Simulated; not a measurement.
# GeCF+ (triplet): one geometry, many settings

Aim: run GeCF+ (triplet) at one geometry under a spread of methods and options, and see what each costs and gives.

The runs use an electronic-structure code, Gaussian basis; the settings change from run to run.

33 further runs of the same task are left out: 10 for a known fault of the program, 8 that didn't finish, 15 set aside as unsound or not needed.

### Step 1. The system

The geometry is a PBE0/def2-TZVP stationary point (not a proven minimum) of the parent state, kept for this charge and spin. No spin-orbit coupling is included. The filled d shell of Ge may be among the frozen orbitals whatever the setting's name suggests; the logs give the count.

3 atoms, charge 1, spin multiplicity 3.

Atoms are counted from 1 here; the program's logs count them from 0.

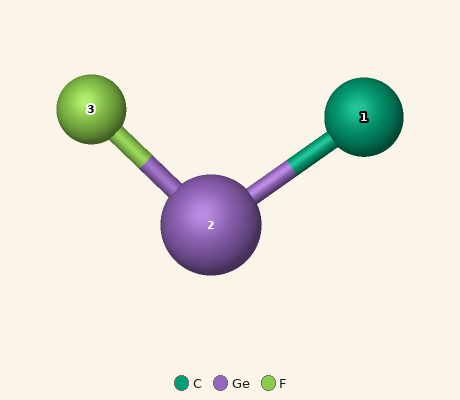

The structure; carbon teal, germanium purple, fluorine green; atoms are numbered from 1 in the order of the file.

### Step 2. CASCI(6,5)/STO-3G

in.yaml

```yaml
crystal:
  periodic: [false, false, false]
  atoms:
    - {symbol: C, position_ang: [0.000000, -1.003813, 1.529108]}
    - {symbol: Ge, position_ang: [0.000000, 0.345191, 0.093628]}
    - {symbol: F, position_ang: [0.000000, -0.685225, -1.324681]}
basis:
  gaussian: {orbitals: STO-3G}
total_charge: 1
magnetization: {spin_polarized: false, initial_magnetization: 2}
correlation: {active_space: {window: {electrons: 6, orbitals: 5}, fixed_orbitals: true}}
```

Command:

```console
> dft run in.yaml --threads 1 --pin off --events-out ev --progress --plain --max-ram 2393MiB
```

Output:

```text
Functional definition: HF
  name "HF"
  cite "Fock, Z. Phys. 61, 126 (1930) doi:10.1007/BF01340294"
  parent pbe
  exchange = exact_x
  correlation = 0
311 factors; integrals over basis functions are off by at most 2.8e-5 eV
mean field evaluation 1: about -59498.8676 eV, gradient 2.8e1 eV
mean field evaluation 2: about -59498.9100 eV, gradient 2.8e1 eV
mean field evaluation 4: about -59504.0542 eV, gradient 1.3e1 eV
mean field evaluation 8: about -59505.6407 eV, gradient 5.8e-1 eV
mean field evaluation 16: about -59505.6593 eV, gradient 7.1e-5 eV
mean field evaluation 32: about -59501.9134 eV, gradient 5.9e-1 eV
mean field evaluation 64: about -59505.6622 eV, gradient 6.0e-2 eV
mean field evaluation 96: about -59504.3441 eV, gradient 5.9e0 eV
mean field evaluation 128: about -59504.8424 eV, gradient 1.0e0 eV
mean field -59505.65933635 eV, -2186.7926462264 hartree, gradient 2.8e-6 eV, S^2 2.000000; 14 other end points of the search recorded, 0 dependent functions left out
reference -59505.65933635 eV, -2186.7926462264 hartree; 24, 22 occupied and 4, 6 virtual orbitals, 311 factors
state -59505.89764022 eV, -2186.8014037318 hartree
Total energy: -59505.89764022 eV, -2186.8014037318 hartree
```

Run time: 0.84 s. Hardware: 1 thread of AMD EPYC 9R14, shared host.

From the report: 48 determinants; active occupations 2.00, 1.96, 1.00, 1.00, 0.04.

### Step 3. CISD/cc-pVDZ

Edit in.yaml of step 2 so:

```diff
@@ -7,5 +7,6 @@
 basis:
-  gaussian: {orbitals: STO-3G}
+  gaussian: {orbitals: cc-pVDZ}
 total_charge: 1
 magnetization: {spin_polarized: false, initial_magnetization: 2}
-correlation: {active_space: {window: {electrons: 6, orbitals: 5}, fixed_orbitals: true}}
+correlation: {active_space: {ras: {orbitals: [6, 2, 31], electrons: 14, max_holes: 2, max_particles: 2}, fixed_orbitals: true}}
+accuracy: high
```

Same command.

Output, cut to the lines that bear on the results:

```text
Functional definition: HF
  name "HF"
  cite "Fock, Z. Phys. 61, 126 (1930) doi:10.1007/BF01340294"
  parent pbe
[...]
1113 factors; integrals over basis functions are off by at most 4.4e-9 eV
[...]
mean field -60196.65049568 eV, -2212.1861029609 hartree, gradient 4.7e-8 eV, S^2 2.000000; 12 other end points of the search recorded, 0 dependent functions left out
reference -60196.65049568 eV, -2212.1861029609 hartree; 24, 22 occupied and 31, 33 virtual orbitals, 1113 factors
state -60205.22071620 eV, -2212.5010527561 hartree
Total energy: -60205.22071620 eV, -2212.5010527561 hartree
```

Run time: 8.5 s. Hardware: 1 thread of AMD EPYC 9R14, shared host.

From the report: 151,326 determinants.

### Step 4. CISD/def2-SVP

in.yaml

```yaml
crystal:
  periodic: [false, false, false]
  atoms:
    - {symbol: C, position_ang: [0.000000, -1.003813, 1.529108]}
    - {symbol: Ge, position_ang: [0.000000, 0.345191, 0.093628]}
    - {symbol: F, position_ang: [0.000000, -0.685225, -1.324681]}
basis:
  gaussian: {orbitals: def2-SVP, fitting: {mean_field: def2-universal-jkfit}}
total_charge: 1
magnetization: {spin_polarized: false, initial_magnetization: 2}
correlation: {active_space: {ras: {orbitals: [6, 2, 36], electrons: 14, max_holes: 2, max_particles: 2}, fixed_orbitals: true}}
```

Same command.

Output:

```text
Functional definition: HF
  name "HF"
  cite "Fock, Z. Phys. 61, 126 (1930) doi:10.1007/BF01340294"
  parent pbe
  exchange = exact_x
  correlation = 0
418 factors; integrals over basis functions are off by at most 1.0e-1 eV
mean field evaluation 1: about -60179.1457 eV, gradient 5.9e1 eV
mean field evaluation 2: about -60155.4497 eV, gradient 1.0e2 eV
mean field evaluation 4: about -60186.4825 eV, gradient 8.0e0 eV
mean field evaluation 8: about -60186.8650 eV, gradient 3.0e-1 eV
mean field evaluation 16: about -60183.5889 eV, gradient 1.2e-3 eV
mean field evaluation 32: about -60184.3036 eV, gradient 6.7e0 eV
mean field evaluation 64: about -60183.5183 eV, gradient 2.3e0 eV
mean field evaluation 96: about -60179.1460 eV, gradient 5.9e1 eV
mean field -60186.87016590 eV, -2211.8266824710 hartree, gradient 2.3e-6 eV, S^2 2.000000; 15 other end points of the search recorded, 0 dependent functions left out
reference -60186.87016590 eV, -2211.8266824710 hartree; 24, 22 occupied and 36, 38 virtual orbitals, 418 factors
state -60195.39458344 eV, -2212.1399490376 hartree
Total energy: -60195.39458344 eV, -2212.1399490376 hartree
```

Run time: 9 s. Hardware: 1 thread of AMD EPYC 9R14, shared host.

From the report: 203,400 determinants.

### Step 5. CASSCF(2,3)/6-31G

in.yaml

```yaml
crystal:
  periodic: [false, false, false]
  atoms:
    - {symbol: C, position_ang: [0.000000, -1.003813, 1.529108]}
    - {symbol: Ge, position_ang: [0.000000, 0.345191, 0.093628]}
    - {symbol: F, position_ang: [0.000000, -0.685225, -1.324681]}
basis:
  gaussian: {orbitals: 6-31G, fitting: {mean_field: def2-universal-jkfit}}
total_charge: 1
magnetization: {spin_polarized: false, initial_magnetization: 2}
correlation: {active_space: {window: {electrons: 2, orbitals: 3}}}
```

Launched as before.

Output:

```text
Functional definition: HF
  name "HF"
  cite "Fock, Z. Phys. 61, 126 (1930) doi:10.1007/BF01340294"
  parent pbe
  exchange = exact_x
  correlation = 0
418 factors; integrals over basis functions are off by at most 2.7e-3 eV
mean field evaluation 1: about -60179.5168 eV, gradient 5.9e1 eV
mean field evaluation 2: about -60138.8077 eV, gradient 1.2e2 eV
mean field evaluation 4: about -60186.9008 eV, gradient 1.2e1 eV
mean field evaluation 8: about -60187.4280 eV, gradient 1.4e-1 eV
mean field evaluation 16: about -60184.6227 eV, gradient 1.2e1 eV
mean field evaluation 32: about -60186.0804 eV, gradient 1.2e1 eV
mean field evaluation 64: about -60186.8782 eV, gradient 1.6e0 eV
mean field evaluation 96: about -60187.4246 eV, gradient 3.2e-1 eV
mean field -60187.42915502 eV, -2211.8472249423 hartree, gradient 2.9e-6 eV, S^2 2.000000; 14 other end points of the search recorded, 0 dependent functions left out
reference -60187.42915502 eV, -2211.8472249423 hartree; 24, 22 occupied and 23, 25 virtual orbitals, 418 factors
state -60187.42915502 eV, -2211.8472249423 hartree
Total energy: -60187.42915502 eV, -2211.8472249423 hartree
```

Run time: 6.5 s. Hardware: 1 thread of AMD EPYC 9R14, shared host.

From the report: 9 determinants; active occupations 1.00, 1.00, 0.00. With so small a space the active step adds no correlation: the energy is the mean field's.

### Step 6. MP2 on UHF/6-31G*

in.yaml

```yaml
crystal:
  periodic: [false, false, false]
  atoms:
    - {symbol: C, position_ang: [0.000000, -1.003813, 1.529108]}
    - {symbol: Ge, position_ang: [0.000000, 0.345191, 0.093628]}
    - {symbol: F, position_ang: [0.000000, -0.685225, -1.324681]}
basis:
  gaussian: {orbitals: "6-31G*"}
total_charge: 1
magnetization: {spin_polarized: true, initial_magnetization: 2}
correlation: {method: mp2, electrons: outside_noble_gas}
```

Same command.

Output, cut to the lines that bear on the results:

```text
Functional definition: HF
  name "HF"
  cite "Fock, Z. Phys. 61, 126 (1930) doi:10.1007/BF01340294"
  parent pbe
[...]
577 factors; integrals over basis functions are off by at most 6.1e-4 eV
[...]
mean field -60189.80396075 eV, -2211.9344974430 hartree, gradient 1.2e-6 eV, S^2 2.595450; 14 other end points of the search recorded, 0 dependent functions left out
16 core orbitals not correlated: weight in the atoms' cores, before any rotation towards them, 0.979 or more for the frozen orbitals, at most 0.024 for the correlated occupied ones
reference -60189.80396075 eV, -2211.9344974430 hartree; 8, 6 occupied and 41, 43 virtual orbitals, 577 factors
second order -7.86792665 eV of doubles, -0.00000000 eV of singles
Total energy: -60197.67188740 eV, -2212.2236384143 hartree
```

Run time: 6.5 s. Hardware: 1 thread of AMD EPYC 9R14, shared host.

From the report: ⟨S²⟩ of the determinant 2.595 (pure triplet: 2.00). The determinant is far from a pure spin state, so its energy mixes those of several spin states (harmless only where they are near-degenerate, as at dissociation).

### Step 7. BCCD on UHF/cc-pVDZ

Edit in.yaml of step 6 so:

```diff
@@ -7,5 +7,7 @@
 basis:
-  gaussian: {orbitals: "6-31G*"}
+  gaussian: {orbitals: cc-pVDZ}
 total_charge: 1
 magnetization: {spin_polarized: true, initial_magnetization: 2}
-correlation: {method: mp2, electrons: outside_noble_gas}
+correlation: {method: bccd, electrons: outside_noble_gas}
+accuracy: high
+scf: {lower_state_search: off}
```

Same command.

Output, cut to the lines that bear on the results:

```text
Functional definition: HF
  name "HF"
  cite "Fock, Z. Phys. 61, 126 (1930) doi:10.1007/BF01340294"
  parent pbe
[...]
1113 factors; integrals over basis functions are off by at most 4.4e-9 eV
[...]
mean field -60196.83668821 eV, -2212.1929454102 hartree, gradient 2.4e-8 eV, S^2 2.107589; 0 other end points of the search recorded, 0 dependent functions left out
16 core orbitals not correlated: weight in the atoms' cores, before any rotation towards them, 0.973 or more for the frozen orbitals, at most 0.028 for the correlated occupied ones
reference -60196.83668821 eV, -2212.1929454102 hartree; 8, 6 occupied and 31, 33 virtual orbitals, 1113 factors
second order -8.42679072 eV of doubles, -0.00000000 eV of singles
cycle   1  -8.72114202 eV  change   -2.9e-1 eV  update   1.2e-1
[...]
cycle  55  -9.33698374 eV  change  -2.1e-10 eV  update  7.5e-10
Total energy: -60206.17367195 eV, -2212.5360732337 hartree
Checks for a lower state left out: stability, starts, cluster_reference, orbital_swaps, neighbouring_geometries, increment
```

Run time: 4.8 s. Hardware: 1 thread of AMD EPYC 9R14, shared host.

From the report: ⟨S²⟩ of the determinant 2.108 (pure triplet: 2.00); correlation -9.3370 eV; largest double amplitude 0.12.

### Step 8. CASSCF(8,5)/cc-pVDZ

Edit in.yaml of step 7 so:

```diff
@@ -9,5 +9,5 @@
 total_charge: 1
-magnetization: {spin_polarized: true, initial_magnetization: 2}
-correlation: {method: bccd, electrons: outside_noble_gas}
-accuracy: high
+magnetization: {spin_polarized: false, initial_magnetization: 2}
+correlation: {active_space: {window: {electrons: 8, orbitals: 5}, states: [{multiplicity: 3, weights: [0.5, 1, 1]}]}}
 scf: {lower_state_search: off}
+output: {forces: true}
```

The command is unchanged.

Output, cut to the lines that bear on the results:

```text
Functional definition: HF
  name "HF"
  cite "Fock, Z. Phys. 61, 126 (1930) doi:10.1007/BF01340294"
  parent pbe
[...]
1042 factors; integrals over basis functions are off by at most 1.1e-7 eV
[...]
mean field -60196.65049549 eV, -2212.1861029541 hartree, gradient 1.9e-6 eV, S^2 2.000000; 0 other end points of the search recorded, 0 dependent functions left out
reference -60196.65049549 eV, -2212.1861029541 hartree; 24, 22 occupied and 31, 33 virtual orbitals, 1042 factors
state -60195.93769167 eV, -2212.1599078969 hartree
state -60192.91458520 eV, -2212.0488107833 hartree
state -60192.28555494 eV, -2212.0256943476 hartree
[...]
Total energy: -60193.26759439 eV, -2212.0617836317 hartree
Atom 0 at     0.000000    -1.003813     1.529108 Å, force    -0.000000     0.869203    -0.730253 eV/Å
Atom 1 at     0.000000     0.345191     0.093628 Å, force     0.000000    -1.998383    -0.569140 eV/Å
Atom 2 at     0.000000    -0.685225    -1.324681 Å, force    -0.000000     1.129180     1.299393 eV/Å
Dipole moment:     0.000000     0.367335     0.623597 e Å
Checks for a lower state left out: stability, starts, cluster_reference, orbital_swaps, neighbouring_geometries, increment
```

It took 2.2 s on 1 thread of AMD EPYC 9R14, shared host.

From the report: 25 determinants; active occupations (of the averaged states) 2.00, 2.00, 1.40, 1.40, 1.20.

### Step 9. CISD/cc-pVDZ

Edit in.yaml of step 8 so:

```diff
@@ -10,4 +10,2 @@
 magnetization: {spin_polarized: false, initial_magnetization: 2}
-correlation: {active_space: {window: {electrons: 8, orbitals: 5}, states: [{multiplicity: 3, weights: [0.5, 1, 1]}]}}
-scf: {lower_state_search: off}
-output: {forces: true}
+correlation: {active_space: {ras: {orbitals: [11, 2, 31], electrons: 24, max_holes: 2, max_particles: 2}, fixed_orbitals: true}}
```

Same command.

Output, cut to the lines that bear on the results:

```text
Functional definition: HF
  name "HF"
  cite "Fock, Z. Phys. 61, 126 (1930) doi:10.1007/BF01340294"
  parent pbe
[...]
592 factors; integrals over basis functions are off by at most 7.1e-4 eV
[...]
mean field -60196.65015978 eV, -2212.1860906169 hartree, gradient 4.6e-6 eV, S^2 2.000000; 13 other end points of the search recorded, 0 dependent functions left out
reference -60196.65015978 eV, -2212.1860906169 hartree; 24, 22 occupied and 31, 33 virtual orbitals, 592 factors
state -60205.63375265 eV, -2212.5162315658 hartree
Total energy: -60205.63375265 eV, -2212.5162315658 hartree
```

Wall time 39 s (1 thread of AMD EPYC 9R14, shared host); peak memory 0.34 GiB.

From the report: 490,552 determinants.

### Step 10. CCSDTQ on ROHF/STO-3G

in.yaml

```yaml
crystal:
  periodic: [false, false, false]
  atoms:
    - {symbol: C, position_ang: [0.000000, -1.003813, 1.529108]}
    - {symbol: Ge, position_ang: [0.000000, 0.345191, 0.093628]}
    - {symbol: F, position_ang: [0.000000, -0.685225, -1.324681]}
basis:
  gaussian: {orbitals: STO-3G}
total_charge: 1
magnetization: {spin_polarized: false, initial_magnetization: 2}
correlation: {method: ccsdtq, electrons: outside_noble_gas}
accuracy: high
scf: {lower_state_search: off}
```

Launched as before.

Output, cut to the lines that bear on the results:

```text
Functional definition: HF
  name "HF"
  cite "Fock, Z. Phys. 61, 126 (1930) doi:10.1007/BF01340294"
  parent pbe
[...]
425 factors; integrals over basis functions are off by at most 3.0e-9 eV
[...]
mean field -59505.65957930 eV, -2186.7926551545 hartree, gradient 2.0e-8 eV, S^2 2.000000; 0 other end points of the search recorded, 0 dependent functions left out
16 core orbitals not correlated, not the lowest: weight in the atoms' cores, before any rotation towards them, 0.654 or more for the frozen orbitals, at most 0.341 for the correlated occupied ones
reference -59505.65957930 eV, -2186.7926551545 hartree; 8, 6 occupied and 4, 6 virtual orbitals, 425 factors
second order -2.19262770 eV of doubles, -0.01945914 eV of singles
cycle   1  -2.44186092 eV  change   -2.3e-1 eV  update   1.7e-1
[...]
cycle  87  -3.68532986 eV  change   8.3e-10 eV  update   1.0e-9
Total energy: -59509.34490916 eV, -2186.9280885287 hartree
Checks for a lower state left out: stability, starts, cluster_reference, orbital_swaps, neighbouring_geometries, increment
```

It took 1.7 min on 1 thread of AMD EPYC 9R14, shared host; peak memory 1.2 GiB.

From the report: correlation -3.6853 eV; T1 0.083; largest double amplitude 0.23.

### Step 11. All runs side by side

| level | correlated | functions | energy (eV) | time |
| --- | --- | --- | --- | --- |
| CASCI(6,5)/STO-3G |  | 28 | -59505.8976 | 0.84 s |
| CISD/cc-pVDZ | outside noble gas | 55 | -60205.2207 | 8.5 s |
| CISD/def2-SVP | outside noble gas | 60 | -60195.3946 | 9 s |
| CASSCF(2,3)/6-31G |  | 47 | -60187.4292 | 6.5 s |
| MP2 on UHF/6-31G* | outside noble gas | 65 | -60197.6719 | 6.5 s |
| BCCD on UHF/cc-pVDZ | outside noble gas | 55 | -60206.1737 | 4.8 s |
| CASSCF(8,5)/cc-pVDZ (mean of several states) |  | 55 | -60193.2676 | 2.2 s |
| CISD/cc-pVDZ | valence | 55 | -60205.6338 | 39 s |
| CCSDTQ on ROHF/STO-3G | outside noble gas | 28 | -59509.3449 | 1.7 min |

### Step 12. Outcome

| quantity | value |
| --- | --- |
| runs | 9 |
| quickest | CASCI(6,5)/STO-3G, 0.84 s |
| slowest | CCSDTQ on ROHF/STO-3G, 1.7 min |

What this shows: Total energies in different bases, with other cores or another treatment of relativity can't be set against each other. CCSDTQ on ROHF/STO-3G took 120 times as long as CASCI(6,5)/STO-3G; the jobs differ in more than the method.
